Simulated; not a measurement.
**Single-point calculation, with input and output: Ti$_{4}$Al$_{4}$S**

The run: single-point calculation of Ti$_{4}$Al$_{4}$S (slab, 9 atoms in the cell). Method and program: DFT, PBEsol, plane waves, PAW, no spin polarisation.

The structure derives from an entry of the Crystallography Open Database. Some settings of this run were made unusual or wrong on purpose.

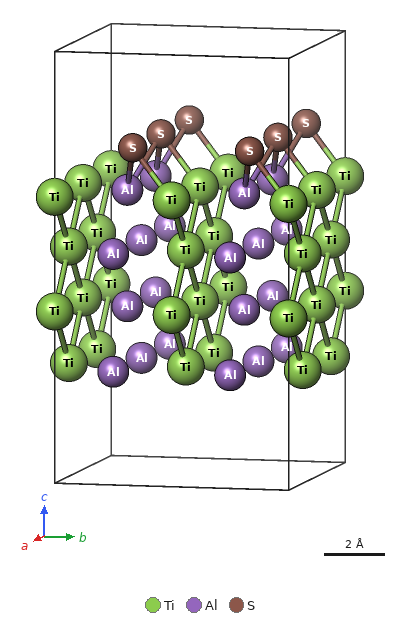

**Figure 1.** The structure as given in the input (ball-and-stick view of the 2 × 2 repeat of the cell, with the vacuum cut short, seen slightly off an axis).

What the run reported:

- outcome: converged
- electrons treated: 66
- free energy: −12882.3355 eV
- Fermi energy: 0.990 eV
- gap on the k-point mesh: none (metallic)
- largest force (length of the vector): 1.633 eV/Å
- hardware: 1 thread of AMD EPYC (Zen 3), 32 GiB of memory available, shared host
- wall time: 22 s
- peak memory: 0.67 GiB

What went wrong:

This input holds a deliberate fault: a smearing of electronvolts (`scf.occupations`). So wide a smearing fills empty bands and washes out gaps and moments. The run converged all the same; its numbers are those of the faulty input and shouldn't be used.

Input file:
```yaml
crystal:
  lattice:
    - [3.952951199, 0.0, 0.0]
    - [0.0, 4.0387404748, 0.0]
    - [0.0, 0.0, 24.9294267986]
  atoms:
    - { symbol: Ti, position: [0.5, 0.0, 0.3409625126] }
    - { symbol: Al, position: [0.0, 0.5, 0.3409625126] }
    - { symbol: Ti, position: [0.0, 0.0, 0.4202453463] }
    - { symbol: Al, position: [0.5, 0.5, 0.4202453463] }
    - { symbol: Ti, position: [0.5, 0.0, 0.4989077277] }
    - { symbol: Al, position: [0.0, 0.5, 0.5005150143] }
    - { symbol: Ti, position: [0.0, 0.0, 0.5755352546] }
    - { symbol: Al, position: [0.5, 0.5, 0.5780257623] }
    - { symbol: S, position: [1.0, 0.6666666667, 0.6452895405] }
basis:
  ecutwfc: 420
kpoints:
  mp_grid: { grid: [7, 7, 1] }
hamiltonian:
  xc: pbesol
scf:
  occupations: { method: gaussian, width: 1.0 }
  max_iter: 60
output:
  forces: true
  eigenvalues: true
efield:
  axis: 3
  dipole_correction: true
  ramp_width: 0.04
```

Run as:
```bash
dft run input.yaml --threads 1 --pin off --max-ram 2560MiB --backend cpu --events-out ev --progress --plain --runs-dir out
```

The program's output:
```
band count auto-derived: 50 (N_el = 66.0; filled up to band 33; 42 by the electrons, moments and atoms)
Engine: dft, x86_64-unknown-linux-gnu
Pseudopotentials: kind: paw
Pseudopotential: Ti, paw, valence charge 12, recommended cutoff 420 eV (normal), Ti.paw
Pseudopotential: Al, paw, valence charge 3, recommended cutoff 420 eV (normal), Al.paw
Pseudopotential: S, paw, valence charge 6, recommended cutoff 420 eV (normal), S.paw
Functional definition: PBEsol
  exchange = pbesol_x
  correlation = pbesol_c
Crystal: 9 atoms, lattice volume = 397.997 Å³
Basis set: ecut = 420 eV, 7815 PW (Γ), exchange–correlation on 54×54×360 points (8 copies of the dense FFT grid, shifted against one another)
Bands: 50, of which v1, the nominal top of the filled ones, is band 33 counted from 1 (32 counted from 0)
Symmetry: 2 space group operations
Space group: Pm (ITA 6), of the structure as read, at distance tolerance 7.4e-5 Å
k-points: 16 of 49 (time reversal used)
Non-local potential: Ti, projectors of the file, l = 0: 3, l = 1: 2, l = 2: 3, l = 3: 1
Non-local potential: Al, projectors of the file, l = 0: 2, l = 1: 2, l = 2: 1
Non-local potential: S, projectors of the file, l = 0: 2, l = 1: 2, l = 2: 2
PAW form: soft (Blöchl's): semilocal exchange-correlation on the pseudo side does not see the compensation charge
PAW frozen core: Ti, regenerated for the run's functional, and the local potential with it (the file was generated under x = pbe(κ = 0.804, μ = 0.2195149727645171), c = pbe(β = 0.06672455060314922))
PAW frozen core: Al, regenerated for the run's functional, and the local potential with it (the file was generated under x = pbe(κ = 0.804, μ = 0.2195149727645171), c = pbe(β = 0.06672455060314922))
PAW frozen core: S, regenerated for the run's functional, and the local potential with it (the file was generated under x = pbe(κ = 0.804, μ = 0.2195149727645171), c = pbe(β = 0.06672455060314922))
PAW one-centre angular grid: Ti, 590 points (default); XC on 64 Gauss nodes
PAW one-centre angular grid: Al, 110 points (default); XC on 64 Gauss nodes
PAW one-centre angular grid: S, 110 points (default); XC on 64 Gauss nodes
Initial density: superposition of atomic densities (neutral atoms: chi_scale 0, normalization atom), corrected by the library's trained network
Initial wavefunctions: pseudopotential atomic-orbital guess
Functional: x = pbesol(κ = 0.804, μ = 0.12345679012345678), c = pbesol(β = 0.046)
SCF iter   1: F=—  HF=-12882.364662 eV  |F-HF|=—  |Δ(HF+E_count)|=         —  Δρ=5.50e-3  dr2=3.13e-1  ethr=1.77e-3  p=-0.097 e·Å  D=-4.42e-2 V/Å  ΔV_dip=1.10 eV  dr2_dipole=2.99e-2  V_vac-E_F(+/−)=5.39/4.29 eV  ⟨swp⟩=7.0  Hψ=3762  notcnv=0
efield: sawtooth ramp at fractional position 0.9731 (placed from the atoms, in the widest stretch of the axis that holds none; the zero of the levels goes with the place), width 0.0400; the density the first Hamiltonian is built on has a dipole p = -0.097 e·Å; the dipole correction subtracts the counter field D = -4.42e-2 V/Å, which shifts the + side's vacuum level by +1.10 eV against the − side's; the planar-averaged density in the ramp window peaks in size at 5.9e-6 e/Å³
preconditioner: auto → LDOS  [metal: Δε(μ)=0.051 eV  Ē_g=5.319 eV  σ=1.000 eV  W_gap=0.03  n_scr=56 (ndim 8)  ℏωp=10.9 eV  f_vac=0.555  D(μ)=7.49/eV (n_scr^D=42)  β→1.0]
SCF iter   2: F=—  HF=-12882.338055 eV  |F-HF|=—  |Δ(HF+E_count)|=   2.66e-2  Δρ=1.93e-3  dr2=1.59e-2  ethr=4.75e-4  p=-0.098 e·Å  D=-4.44e-2 V/Å  ΔV_dip=1.11 eV  dr2_dipole=1.09e-3  V_vac-E_F(+/−)=5.26/4.15 eV  ⟨swp⟩=2.4  Hψ=1209  notcnv=0
SCF iter   3: F=—  HF=-12882.335723 eV  |F-HF|=—  |Δ(HF+E_count)|=   2.33e-3  Δρ=7.23e-4  dr2=3.35e-3  ethr=2.41e-5  p=-0.102 e·Å  D=-4.62e-2 V/Å  ΔV_dip=1.15 eV  dr2_dipole=3.20e-9  V_vac-E_F(+/−)=5.31/4.16 eV  ⟨swp⟩=3.4  Hψ=1748  notcnv=0
SCF iter   4: F=—  HF=-12882.335121 eV  |F-HF|=—  |Δ(HF+E_count)|=   6.02e-4  Δρ=1.95e-4  dr2=1.77e-4  ethr=5.08e-6  p=-0.101 e·Å  D=-4.57e-2 V/Å  ΔV_dip=1.14 eV  dr2_dipole=1.78e-7  V_vac-E_F(+/−)=5.29/4.15 eV  ⟨swp⟩=2.1  Hψ=1076  notcnv=0
SCF iter   5: F=—  HF=-12882.335109 eV  |F-HF|=—  |Δ(HF+E_count)|=   1.14e-5  Δρ=4.01e-5  dr2=1.07e-5  ethr=2.69e-7  p=-0.101 e·Å  D=-4.59e-2 V/Å  ΔV_dip=1.14 eV  dr2_dipole=1.64e-7  V_vac-E_F(+/−)=5.30/4.15 eV  ⟨swp⟩=2.8  Hψ=1707  notcnv=0
SCF iter   6: F=—  HF=-12882.335503 eV  |F-HF|=—  |Δ(HF+E_count)|=   3.94e-4  Δρ=1.82e-5  dr2=2.55e-6  ethr=1.63e-8  p=-0.101 e·Å  D=-4.58e-2 V/Å  ΔV_dip=1.14 eV  dr2_dipole=1.22e-7  V_vac-E_F(+/−)=5.29/4.15 eV  ⟨swp⟩=2.2  Hψ=1234  notcnv=0
SCF iter   7: F=—  HF=-12882.335504 eV  |F-HF|=—  |Δ(HF+E_count)|=   5.41e-7  Δρ=4.53e-6  dr2=1.56e-7  ethr=3.86e-9  p=-0.101 e·Å  D=-4.58e-2 V/Å  ΔV_dip=1.14 eV  dr2_dipole=4.28e-8  V_vac-E_F(+/−)=5.29/4.15 eV  ⟨swp⟩=2.1  Hψ=1078  notcnv=0
SCF iter   8: F=-12882.335504 eV  HF=-12882.335504 eV  |F-HF|=1.46e-9  |Δ(HF+E_count)|=   1.34e-7  Δρ=1.77e-6  dr2=2.79e-8  ethr=1.52e-10  p=-0.101 e·Å  D=-4.58e-2 V/Å  ΔV_dip=1.14 eV  dr2_dipole=9.00e-10  V_vac-E_F(+/−)=5.29/4.15 eV  ⟨swp⟩=12.4  Hψ=3631  notcnv=0
SCF 1 converged in 8 iterations: F = -12882.335504 eV  dr2 = 2.79e-8
  greatest PAW one-centre occupation: 0.999 electrons in one spin orbital (limit 2), on the Ti atom at site 2 (counted from 0), in its partial waves of l = 0
```

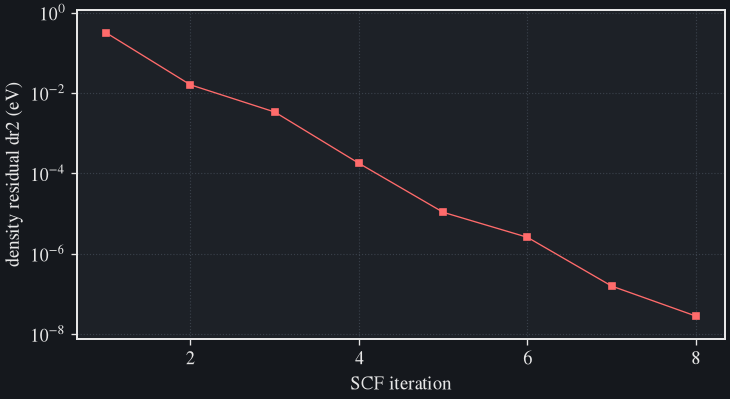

**Figure 2.** Convergence of the self-consistent field: density residual dr2 against the SCF iteration. The residual falls at every step.

```
SCF converged after 8 iterations
Free energy (F): -12882.335504 eV
Harris-Foulkes:  -12882.335504 eV  (|F-HF|=1.46e-9)
Internal energy: -12878.674577 eV  (E = F + TS)
E sigma→0 (E₀):  -12880.505041 eV
Entropy (-TS):   -3.660927 eV (-406.770 meV/atom)
Fermi energy:    0.989989 eV
Dipole field:    D = -0.045775 V/Å  (p = -0.100682 e·Å, saw-weighted, corrected)
Work function:   Φ+ = 5.2941 eV   Φ− = 4.1530 eV
Levels:          The Fermi level and band energies are counted from a zero that moves with the ramp; work functions are not
--- Per-component energies (eV) ---
  E_band       = -1286.774426
  E_kinetic    = 1290.201055
  E_local      = -47984.044250  (includes V_loc(G=0)·N_el)
  E_nonlocal   = 113.284974
  E_hartree    = 23344.099840
  E_xc         = -638.684896
  E_vxc        = -687.472038  (∫ρ·V_xc dr)
  E_paw        = -6496.238143  (= ΣΔE_a)
  E_vpaw       = -705.680094  (= ΣTr[D̂ρ^β])
  E_aug_tail   = 0.000459  (compensation charges beyond the density's cutoff)
  E_efield     = 0.002304  (sawtooth field / dipole correction)
  E_vefield    = -1.282070  (∫n·V_field dr)
  E_ewald      = 17492.008037
  E_core_change = 0.696043  (= ΣΔE_core)
  E_smearing   = -3.660927  (= −TS)
  E_closure    = -0.000000  (closes the sum)
  Σ components = -12882.335504   (vs F -12882.335504, Δ=0.00e0)
--- Forces (eV/Å), atoms counted from 1 ---
  atom   1  Ti     0.00000000     0.00250052     0.10299312
  atom   2  Al     0.00000000     0.00081507     0.02476945
  atom   3  Ti    -0.00000000    -0.00295460    -0.12880925
  atom   4  Al    -0.00000000     0.01393650    -0.23387596
  atom   5  Ti     0.00000000     0.05954645     0.16109807
  atom   6  Al    -0.00000000     0.11367686    -0.59167809
  atom   7  Ti    -0.00000000     0.94470682     0.05629939
  atom   8  Al     0.00000000     0.50022416     0.58181400
  atom   9  S      0.00000000    -1.63242874     0.02733604
  max |Σ_I F_I| component: 5.33e-5 eV/Å
--- Band table (eV; the first three rows and the last of 16) ---
  k-point 0: bands = ["-55.6349", "-55.5338", "-55.2657", "-55.1822", "-32.1403", "-32.0299", "-32.0018", "-31.9911", "-31.9852", "-31.9188", "-31.7333", "-31.6822", "-31.6663", "-31.6573", "-31.4513", "-31.4490", "-11.8538", "-7.7273", "-6.3487", "-4.4360", "-2.7933", "-1.9015", "-1.7373", "-1.4882", "-0.6265", "-0.4314", "-0.0341", "0.1090", "0.1500", "0.2386", "0.4783", "0.4870", "0.5305", "0.6392", "0.8611", "1.4061", "1.4634", "2.0081", "2.2102", "2.3840", "2.4912", "2.7523", "2.8992", "2.9506", "3.6856", "3.7329", "4.2578", "4.8137", "4.8554", "4.9948"]
  k-point 1: bands = ["-55.6348", "-55.5337", "-55.2655", "-55.1821", "-32.1400", "-32.0319", "-32.0028", "-31.9938", "-31.9850", "-31.9186", "-31.7365", "-31.6819", "-31.6661", "-31.6599", "-31.4511", "-31.4489", "-11.8137", "-7.5526", "-6.2069", "-4.3220", "-2.7201", "-2.0942", "-1.7681", "-1.5988", "-1.2614", "-0.7974", "-0.4510", "-0.1005", "0.1044", "0.2231", "0.4043", "0.6111", "0.6484", "1.0496", "1.3278", "1.5005", "1.6177", "2.0665", "2.0729", "2.3837", "2.6408", "2.8406", "2.9527", "3.1383", "3.6806", "3.8227", "3.9602", "4.6500", "4.9823", "5.0911"]
  k-point 2: bands = ["-55.6346", "-55.5334", "-55.2653", "-55.1819", "-32.1395", "-32.0370", "-32.0043", "-31.9997", "-31.9845", "-31.9181", "-31.7436", "-31.6812", "-31.6657", "-31.6655", "-31.4506", "-31.4486", "-11.7217", "-7.0696", "-5.8259", "-4.0380", "-2.9720", "-2.4554", "-2.2549", "-1.8579", "-1.6233", "-1.3360", "-0.9442", "-0.6176", "-0.0781", "0.1955", "0.3310", "1.1183", "1.1839", "1.2102", "1.4107", "1.7206", "1.7690", "2.2278", "2.3077", "2.6743", "2.7378", "2.9324", "3.0623", "3.2804", "3.7102", "3.9463", "4.0845", "4.1841", "4.5036", "5.1272"]
  k-point 15: bands = ["-55.6312", "-55.5280", "-55.2505", "-55.2024", "-32.1564", "-32.0559", "-32.0248", "-32.0035", "-31.9987", "-31.9525", "-31.7323", "-31.6925", "-31.6890", "-31.6701", "-31.4186", "-31.4067", "-11.3799", "-5.2688", "-4.6619", "-4.3615", "-3.7303", "-2.7749", "-2.3960", "-2.3105", "-1.8716", "-1.2640", "-1.1488", "-0.8309", "-0.5221", "-0.1839", "0.4283", "0.6161", "0.8157", "1.0424", "1.3068", "1.5557", "1.9953", "2.1017", "2.3653", "2.4354", "2.6198", "2.7055", "2.8598", "2.9511", "3.0030", "3.2019", "3.2639", "4.0571", "4.1157", "4.4091"]
```
